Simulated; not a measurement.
# MgI2 (model structure): convergence and level of theory in optics

How far do the settings move the optical read-outs of MgI2 (model structure)? The structure is a model built here, which may or may not match a known phase.

Main program and level: unnamed code; DFT, PBE, plane-wave PAW, default files, scalar-relativistic, independent-particle optical response without local fields.

In doubt: masses and optical values from hybrid runs of this build are listed as unsure, which bears on optical spectra.

## 1. Starting point

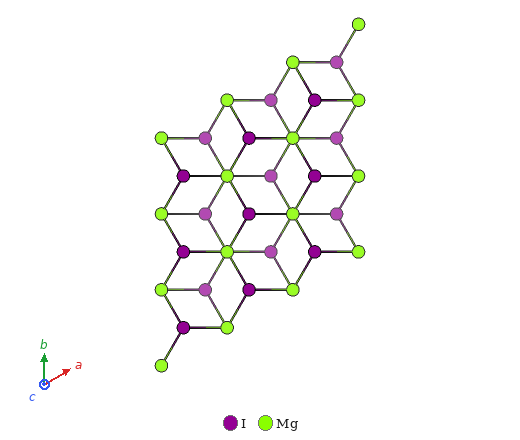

The starting structure, seen from above (iodine purple, magnesium green). 3×3×1 cells are drawn. Some periodic images of atoms are drawn too.

The cell holds 3 atoms: 2 I and 1 Mg. Cell: a = 4.323 Å, b = 4.323 Å, c = 30.600 Å, α = 90.0°, β = 90.0°, γ = 60.0°. All Cd replaced by Mg in a single layer of CdI2. Vacuum lies along c. The height across the vacuum is the one that the program set for its solve, not the one typed.

## 2. Relaxation

The structure was built or cut out here, so it is relaxed before any spectrum is computed.

This step: DFT, PBE, plane-wave PAW, default files, scalar-relativistic, relaxation.

The input, input.yaml:

```yaml
crystal:
  lattice:
    - [4.32305862, 0.0, 0.0]
    - [2.16152931, 3.74387859, 0.0]
    - [0.0, 0.0, 19.42214369]
  atoms:
    - { symbol: I, position: [0.66666667, 0.66666667, 0.41246465] }
    - { symbol: I, position: [0.33333333, 0.33333333, 0.58753535] }
    - { symbol: Mg, position: [0.0, 0.0, 0.49998571] }
  periodic: [true, true, false]
kpoints:
  mp_grid: { grid: [7, 7, 1] }
scf:
  occupations: { method: fermi_dirac, width: 0.05 }
hamiltonian:
  xc: pbe
  pseudopotentials: { kind: paw }
output:
  forces: true
  stress: true
relax:
  f_tol: 0.02
  max_steps: 50
  cell: {}
```

On the command line:

```bash
dft run input.yaml --threads 4 --pin off --max-ram 8192MiB --backend cpu --events-out ev --progress --plain --runs-dir out
```

Numbers of over 12 decimals in the logs are rounded to 6 here.

Output:

```text
[...]
F+E_penalty+E_count = -16952.81538458 eV   max|allowed force component| = 1.910e-3 eV/Å   (the final SCF, on the basis selected at the relaxed cell)
  cell:  # Å, volume = 467.6599 Å³
    - [4.200834, 0.0, 0]
    - [2.100417, 3.638029, 0]
    - [0, 0, 30.600497]
  atoms:
    - { symbol: I, position: [0.666667, 0.666667, 0.262592] }
    - { symbol: I, position: [0.333333, 0.333333, 0.372102] }
    - { symbol: Mg, position: [0, 0, 0.317347] }
[key lines of the parts left out:]
SCF converged after 6 iterations
Free energy (F): -16952.815385 eV
Fermi energy:    -4.600146 eV
P = ½ c Tr σ = 0.0384 N/m
```

The job ended after 3.4 s (4 threads of AMD EPYC 9R45, shared host; peak memory 0.83 GiB).

With the open boundary the program solves in a cell lengthened to 30.6 Å along the normal; volumes below are of that cell.

Relaxation path:

| step | energy less that of the first step (eV) | largest force component (eV/Å) | volume (Å³) |
| --- | --- | --- | --- |
| 1 | 0.0000 | 0.2832 | 495.27 |
| 2 | -0.0292 | 0.1019 | 487.85 |
| 3 | -0.0403 | 0.0330 | 479.83 |
| 4 | -0.0454 | 0.0020 | 467.66 |
| 5* | -0.0449 | 0.0019 | 467.66 |

Relaxation steps marked * repeat the geometry before them on a plane-wave basis chosen anew for their cell, so energy and pressure can jump there.

The run keeps the 12 symmetry operations that it works with, so distortions that break them were not tested.

| cell as run | before | after | change |
| --- | --- | --- | --- |
| a (Å) | 4.323 | 4.201 | -2.8 % |
| b (Å) | 4.323 | 4.201 | -2.8 % |

The atoms that moved most (Å, along periodic axes as changes of fractional coordinates times the final cell, across vacuum about the mean position):

| atom | dx | dy | dz | length |
| --- | --- | --- | --- | --- |
| I1 | 0.000 | 0.000 | 0.025 | 0.025 |
| I2 | 0.000 | 0.000 | -0.025 | 0.025 |

The relaxed structure:

```xyz
3
Lattice="4.2008 0.0000 0.0000 2.1004 3.6380 0.0000 0.0000 0.0000 30.6005" Properties=species:S:1:pos:R:3
I     4.2008    2.4254    8.0355
I     2.1004    1.2127   11.3865
Mg    0.0000    0.0000    9.7110
```

The relaxation ends with a largest force component of 0.0019 eV/Å.

## 3. Spectrum

With the density converged, the vertical transitions are summed over the zone.

This step: DFT, PBE, plane-wave PAW, default files, scalar-relativistic, independent-particle optical response without local fields.

The input, input.yaml:

```yaml
crystal:
  lattice:
    - [4.2008339643, 0.0, 0.0]
    - [2.1004169821, 3.6380289301, 0.0]
    - [0.0, 0.0, 18.35]
  atoms:
    - { symbol: I, position: [0.6666666667, 0.6666666667, 0.4086909954] }
    - { symbol: I, position: [0.3333333333, 0.3333333333, 0.5913090046] }
    - { symbol: Mg, position: [0.0, 0.0, 0.5] }
kpoints:
  mp_grid: { grid: [7, 7, 1] }
scf:
  occupations: { method: fixed }
hamiltonian:
  xc: pbe
  pseudopotentials: { kind: paw }
output:
  optics:
    e_range: [0, 20]
    de: 0.05
    sigma: 0.1
    nscf_kmesh: { grid: [15, 15, 1] }
    bands: { spectra_wanted_up_to: 20 }
```

Output:

```text
[...]
Crystal: 3 atoms, lattice volume = 280.439 Å³
Basis set: ecut = 420 eV, 5407 PW (Γ)
Bands: 27, of which v1, the nominal top of the filled ones, is band 22 counted from 1 (21 counted from 0)
[...]
k-points: 8 of 49
[...]
SCF 1 converged in 9 iterations: F = -16952.815398 eV  dr2 = 3.42e-12
[...]
SCF converged after 9 iterations
Free energy (F): -16952.815398 eV
[...]
Fermi energy:    -2.354255 eV
[...]
(head of the table of spectra)
# eps_inf(xx yy zz) = 2.450543 2.450543 2.269811
# eps_inf_bands = all
# eps_inf_summed_bands(xx yy zz) = 2.435479 2.435479 2.254905
# eps_inf_completed(xx yy zz) = 2.450543 2.450543 2.269811
# k_sum = mesh_cells
# eps2_relative_error = 0.0008
# eps_inf_relative_error = 0.0042
# f_sum_n_eff(xx yy zz) = 26.745275 26.745275 26.837742 of n_electrons = 44.000000
# f_sum_n_eff_momentum_only(xx yy zz) = 15.415515 15.415515 15.373394
# n_bands = 106
# n_bands_set_by = photon_energy
# valid_up_to_ev = 26.766303
# evaluated_top_ev = 103.850000
# all_electron_strengths = true
# band_completion = completed
# lanczos_steps = 4
# wanted_up_to_ev = 20.000000
# change_inside_cells = 0.0002 (estimated)
```

It took 13 s on 4 threads; peak memory 1.4 GiB; 48 s of CPU time.

Read-outs, printed or worked out from the files:

| Item | Value |
| --- | --- |
| static polarisability along x | 2.118 Å |
| onset (0.5 % absorbance, or the direct gap if higher) | 3.995 eV |
| strongest absorbance peak | 7.278 eV |
| peak absorbance | 21.80 % |
| least direct gap on the mesh | 3.995 eV |
| bands summed | 106 |
| spectra valid up to | 26.77 eV |
| program's estimate of the k-sum error in Im epsilon | 0.08 % |
| electrons in the f-sum | 26.75 |

The absorbance of the free sheet, E ∥ x or y has structure finer than the step of the table below, so its rows give means over 1 eV, whole bins alone (the curve runs from 0 to 20 eV). Peaks (eV: height): 5.2: 16.4, 5.9: 19.3, 7.3: 21.7, 8.0: 17.7.

The absorbance of the free sheet, E ∥ x or y by photon energy; means over each step:

| photon energy (eV) | absorbance of the free sheet, E ∥ x or y (%) |
| --- | --- |
| 3 | 0 |
| 4 | 1.41 |
| 5 | 10.2 |
| 6 | 14.6 |
| 7 | 17.7 |
| 8 | 14.7 |
| 9 | 7.70 |
| 10 | 6.73 |
| 11 | 5.58 |
| 12 | 3.54 |
| 13 | 3.29 |
| 14 | 2.49 |
| 15 | 2.91 |
| 16 | 2.23 |
| 17 | 2.22 |
| 18 | 1.94 |
| 19 | 1.59 |

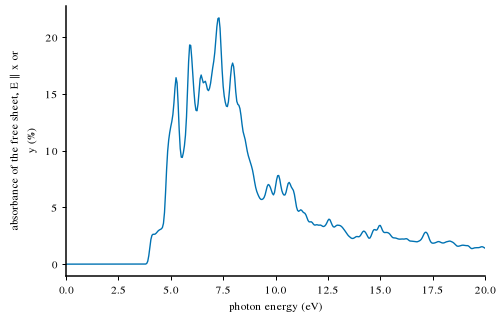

Absorbance of the free sheet, E ∥ x or y against photon energy.

## 4. PBE on a coarse mesh, 6×6×1

To tell the functional's effect from that of the sum over k, the base functional is repeated as a sum at the points of a coarse mesh.

input.yaml, the sections that differ from step 3:

```yaml
kpoints:
  mp_grid: { grid: [4, 4, 1] }
scf:
  occupations: { method: fixed }
  n_extra_bands: 16
output:
  optics:
    e_range: [0, 20]
    de: 0.05
    sigma: 0.15
    nscf_kmesh: { grid: [6, 6, 1] }
    kdotp_interpolation: "off"
    bands: scf
# crystal, hamiltonian: as in step 3
```

Output:

```text
[...]
Crystal: 3 atoms, lattice volume = 280.439 Å³
Basis set: ecut = 420 eV, 5407 PW (Γ)
Bands: 38, of which v1, the nominal top of the filled ones, is band 22 counted from 1 (21 counted from 0)
[...]
k-points: 4 of 16
[...]
SCF 1 converged in 9 iterations: F = -16952.794177 eV  dr2 = 4.69e-12
[...]
SCF converged after 9 iterations
Free energy (F): -16952.794177 eV
[...]
Fermi energy:    -2.347394 eV
[...]
(head of the table of spectra)
# eps_inf(xx yy zz) = 2.393330 2.393330 2.185862
# eps_inf_bands = summed_by_request
# eps_inf_summed_bands(xx yy zz) = 2.393330 2.393330 2.185862
# k_sum = mesh_points (output.optics.kdotp_interpolation: off)
# eps_inf_relative_error = 0.0234
# f_sum_n_eff(xx yy zz) = 14.414075 14.414075 14.178767 of n_electrons = 44.000000
# f_sum_n_eff_momentum_only(xx yy zz) = 12.247345 12.247345 12.003676
# n_bands = 38
# valid_up_to_ev = 10.575193
# loss_band_truncation_warned_of = loss_summed_bands_xx loss_summed_bands_yy loss_summed_bands_zz
# evaluated_top_ev = 88.200000
# all_electron_strengths = true
```

Elapsed: 1.3 s, on 4 threads; peak memory 0.55 GiB.

Read-outs, printed or worked out from the files:

```
static polarisability along x : 2.035 Å
least direct gap on the mesh  : 3.991 eV
bands summed                  : 38
spectra valid up to           : 10.58 eV
electrons in the f-sum        : 14.41
```

The sum runs over mesh points 0.29 Å⁻¹ apart with no interpolation, so peaks are partly noise of the mesh and static values carry its error.

The runs together. Absorbance of the free sheet against photon energy; read off at these points:

| photon energy (eV) | base run (%) | PBE on a coarse mesh, 6×6×1 (%) |
| --- | --- | --- |
| 3.0 | 0 | 0 |
| 4.0 | 1.49 | 4.47 |
| 5.0 | 12.1 | 16.2 |
| 5.2 | 15.6 | 15.1 |
| 6.0 | 18.2 | 21.2 |
| 7.0 | 17.3 | 16.7 |
| 7.3 | 21.7 | 23.6 |
| 8.0 | 17.4 | 22.0 |
| 9.0 | 7.26 | 5.50 |
| 10.0 | 6.86 | 5.21 |
| 10.2 | 7.47 | 4.00 |
| 11.0 | 5.04 | - |
| 12.0 | 3.46 | - |
| 13.0 | 3.43 | - |
| 14.0 | 2.43 | - |
| 15.0 | 3.41 | - |
| 16.0 | 2.22 | - |
| 17.0 | 2.33 | - |
| 18.0 | 1.86 | - |
| 19.0 | 1.66 | - |
| 20.0 | 1.40 | - |

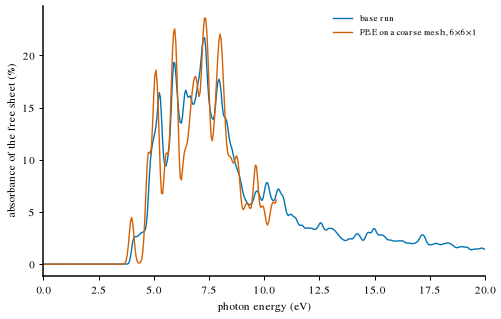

Absorbance of the free sheet against photon energy.

The static polarisability goes from 2.12 to 2.03 Å and the least direct gap stays at 3.99 eV, in 11 % of the base run's time. The lines are 0.15 eV wide here and 0.1 eV there, which moves peaks by itself.

## 5. Hybrid HSE06

With a share of exact exchange the empty bands move up; the electron-hole attraction is still left out at this level.

This step: DFT, HSE06, plane-wave PAW, default files, scalar-relativistic, independent-particle optical response without local fields.

input.yaml, as its differences from that of step 4:

```diff
@@ -15,3 +15,3 @@
 hamiltonian:
-  xc: pbe
+  xc: hse06
   pseudopotentials: { kind: paw }
@@ -23,3 +23,2 @@
     nscf_kmesh: { grid: [6, 6, 1] }
-    kdotp_interpolation: "off"
     bands: scf
```

Output:

```text
[...]
Crystal: 3 atoms, lattice volume = 280.439 Å³
Basis set: ecut = 420 eV, 5407 PW (Γ)
Bands: 38, of which v1, the nominal top of the filled ones, is band 22 counted from 1 (21 counted from 0)
[...]
k-points: 4 of 16
[...]
SCF 4 converged in 3 iterations: F = -16962.693192 eV  dr2 = 5.83e-12
[...]
Free energy (F): -16962.693192 eV
[...]
Fermi energy:    -3.021842 eV
[...]
(head of the table of spectra)
# eps_inf(xx yy zz) = 2.109684 2.109684 1.972395
# eps_inf_bands = summed_by_request
# eps_inf_summed_bands(xx yy zz) = 2.109684 2.109684 1.972395
# k_sum = mesh_points (a hybrid's exchange is known at the k-points alone)
# f_sum_n_eff(xx yy zz) = 15.642679 15.642679 15.397439 of n_electrons = 44.000000
# f_sum_n_eff_momentum_only(xx yy zz) = 10.682596 10.682596 10.490147
# n_bands = 38
# valid_up_to_ev = 8.914140
[...]
# evaluated_top_ev = 94.150000
# all_electron_strengths = true
```

Wall time 1.7 min (4 threads); peak memory 2 GiB.

This step gave:

| Property | Result |
| --- | --- |
| static polarisability along x | 1.620 Å |
| least direct gap on the mesh | 5.013 eV |
| spectra valid up to | 8.914 eV |
| electrons in the f-sum | 15.64 |

The sum runs over mesh points 0.29 Å⁻¹ apart with no interpolation, so peaks are partly noise of the mesh and static values carry its error.

The runs together. Table of absorbance of the free sheet by photon energy; read off at these points:

| photon energy (eV) | yardstick (%) | hybrid HSE06 (%) |
| --- | --- | --- |
| 3.50 | 9.0e-5 | 0 |
| 4.00 | 4.47 | 0 |
| 4.50 | 1.09 | 3.4e-5 |
| 5.00 | 16.2 | 4.35 |
| 5.10 | 18.6 | 3.24 |
| 5.50 | 9.59 | 0.478 |
| 6.00 | 21.2 | 13.4 |
| 6.50 | 11.5 | 9.56 |
| 6.90 | 18.0 | 19.2 |
| 7.00 | 16.7 | 20.0 |
| 7.30 | 23.6 | 9.36 |
| 7.50 | 17.1 | 13.6 |
| 8.00 | 22.0 | 18.5 |
| 8.35 | 10.6 | 26.3 |
| 8.50 | 10.2 | 19.2 |
| 9.00 | 5.50 | - |
| 9.50 | 7.12 | - |
| 10.00 | 5.21 | - |
| 10.50 | 5.83 | - |

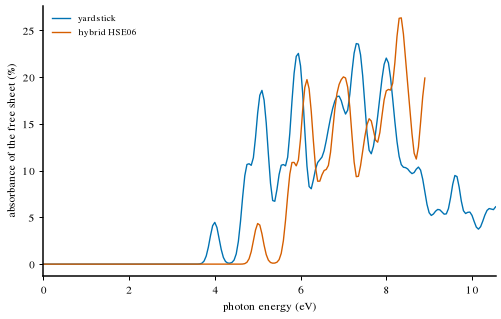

Absorbance of the free sheet, plotted against photon energy.

Against “PBE on a coarse mesh, 6×6×1”: The static polarisability goes from 2.03 to 1.62 Å and the least direct gap goes from 3.99 to 5.01 eV, at 77 times that run's time.

## 6. Sum at the mesh points, 13×13×1

How good is the plain sum over mesh points?

This step: DFT, PBE, plane-wave PAW, default files, scalar-relativistic, independent-particle optical response without local fields.

input.yaml, as its differences from that of step 5:

```diff
@@ -10,8 +10,7 @@
 kpoints:
-  mp_grid: { grid: [4, 4, 1] }
+  mp_grid: { grid: [7, 7, 1] }
 scf:
   occupations: { method: fixed }
-  n_extra_bands: 16
 hamiltonian:
-  xc: hse06
+  xc: pbe
   pseudopotentials: { kind: paw }
@@ -21,4 +20,5 @@
     de: 0.05
-    sigma: 0.15
-    nscf_kmesh: { grid: [6, 6, 1] }
-    bands: scf
+    sigma: 0.1
+    nscf_kmesh: { grid: [13, 13, 1] }
+    kdotp_interpolation: "off"
+    bands: { spectra_wanted_up_to: 20 }
```

Output:

```text
[...]
Crystal: 3 atoms, lattice volume = 280.439 Å³
Basis set: ecut = 420 eV, 5407 PW (Γ)
Bands: 27, of which v1, the nominal top of the filled ones, is band 22 counted from 1 (21 counted from 0)
[...]
k-points: 8 of 49
[...]
SCF 1 converged in 9 iterations: F = -16952.815398 eV  dr2 = 3.42e-12
[...]
SCF converged after 9 iterations
Free energy (F): -16952.815398 eV
[...]
Fermi energy:    -2.354255 eV
[...]
(head of the table of spectra)
# eps_inf(xx yy zz) = 2.450507 2.450507 2.269749
# eps_inf_bands = all
# eps_inf_summed_bands(xx yy zz) = 2.435459 2.435459 2.254862
# eps_inf_completed(xx yy zz) = 2.450507 2.450507 2.269749
# k_sum = mesh_points (output.optics.kdotp_interpolation: off)
# eps_inf_relative_error = 0.0011
# f_sum_n_eff(xx yy zz) = 26.738333 26.738333 26.836078 of n_electrons = 44.000000
# f_sum_n_eff_momentum_only(xx yy zz) = 15.415867 15.415867 15.372407
# n_bands = 106
# n_bands_set_by = photon_energy
# valid_up_to_ev = 26.767876
# evaluated_top_ev = 103.550000
# all_electron_strengths = true
# band_completion = completed
# lanczos_steps = 5
# wanted_up_to_ev = 20.000000
```

Run time: 5.7 s. Hardware: 4 threads; peak memory 0.9 GiB.

Numbers from this step:

| Item | Value |
| --- | --- |
| static polarisability along x | 2.118 Å |
| least direct gap on the mesh | 3.995 eV |
| bands summed | 106 |
| spectra valid up to | 26.77 eV |
| electrons in the f-sum | 26.74 |

The sum runs over mesh points 0.13 Å⁻¹ apart with no interpolation, so peaks are partly noise of the mesh and static values carry its error.

The absorbance of the free sheet has structure finer than the step of the table below, so its rows give means over 1 eV, whole bins alone (the curve runs from 0 to 20 eV). Peaks (eV: height): base run 5.2: 16.4, 5.9: 19.3, 7.3: 21.7, 8.0: 17.7; sum at the mesh points, 13×13×1 5.2: 18.2, 5.8: 20.9, 6.8: 19.3, 7.2: 25.3, 7.8: 17.1, 10.1: 8.72.

The runs together. Absorbance of the free sheet against photon energy; means over each step:

| photon energy (eV) | base run (%) | sum at the mesh points, 13×13×1 (%) |
| --- | --- | --- |
| 3 | 0 | 0 |
| 4 | 1.41 | 1.36 |
| 5 | 10.2 | 10.2 |
| 6 | 14.6 | 14.5 |
| 7 | 17.7 | 17.4 |
| 8 | 14.7 | 15.0 |
| 9 | 7.70 | 7.65 |
| 10 | 6.73 | 6.68 |
| 11 | 5.58 | 5.67 |
| 12 | 3.54 | 3.38 |
| 13 | 3.29 | 3.34 |
| 14 | 2.49 | 2.44 |
| 15 | 2.91 | 2.95 |
| 16 | 2.23 | 2.22 |
| 17 | 2.22 | 2.23 |
| 18 | 1.94 | 1.96 |
| 19 | 1.59 | 1.55 |

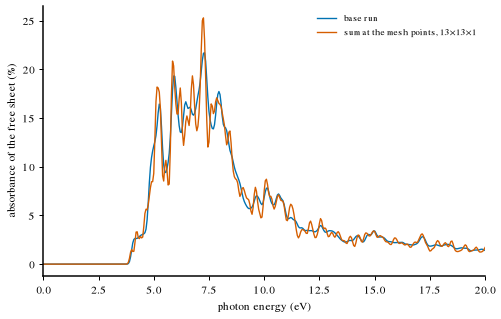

Absorbance of the free sheet against photon energy.

The static polarisability stays at 2.12 Å and the least direct gap stays at 3.99 eV, in 45 % of the base run's time.

[end of part 1 of 2]

[Logs are printed without paths, hosts, clocks, repeated set-up lines and the standing remarks that a program may print on its own settings, such as how far it seeks lower states.]

[Hosts, paths, dates, database ids (printed as entryN), source tags and the programs' standing remarks are cut or masked in the printed files.]
